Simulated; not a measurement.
# Resistivity of ScAl₃ from phonon scattering

ScAl₃ in the cubic space group Pm3̄m, with a = 4.106 Å. Computed with PBE: phonons by linear response on 3 × 3 × 3 wavevectors and couplings interpolated to a 20 × 20 × 20 mesh, at the computed lattice constants.

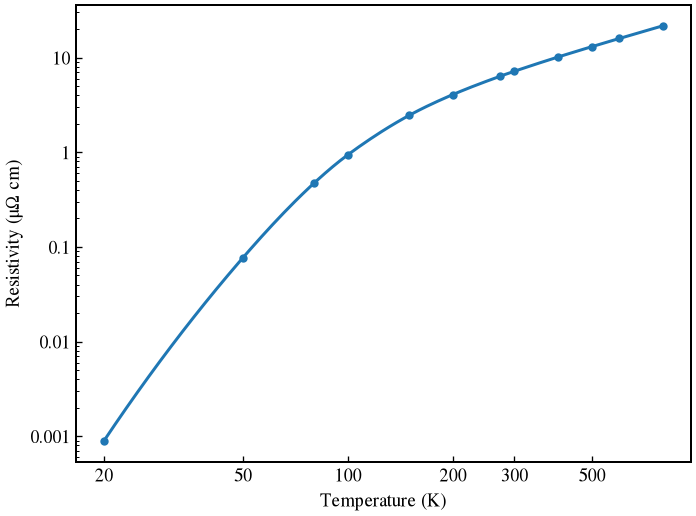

At 300 K scattering by phonons gives 7.18 μΩ cm. Between 20 and 50 K the resistivity rises as T to the power 4.9: fewer phonons are excited, and those that are scatter electrons through small angles. Between the two finest meshes of electron states the value at 300 K still changes by 8 %. Impurities, defects and surfaces, which add to the resistivity of a real sample, are left out.

Measured cost: 34 s on 1 × NVIDIA GB200 (shared by up to 2 runs) with 16 threads of Arm Neoverse V2, shared host (DFPT phonons and electron-phonon coupling, PBE, ScAl3, 4 atoms, k-mesh 12×12×12, cutoff 420 eV, q-mesh 3×3×3, dense mesh 20×20×20).
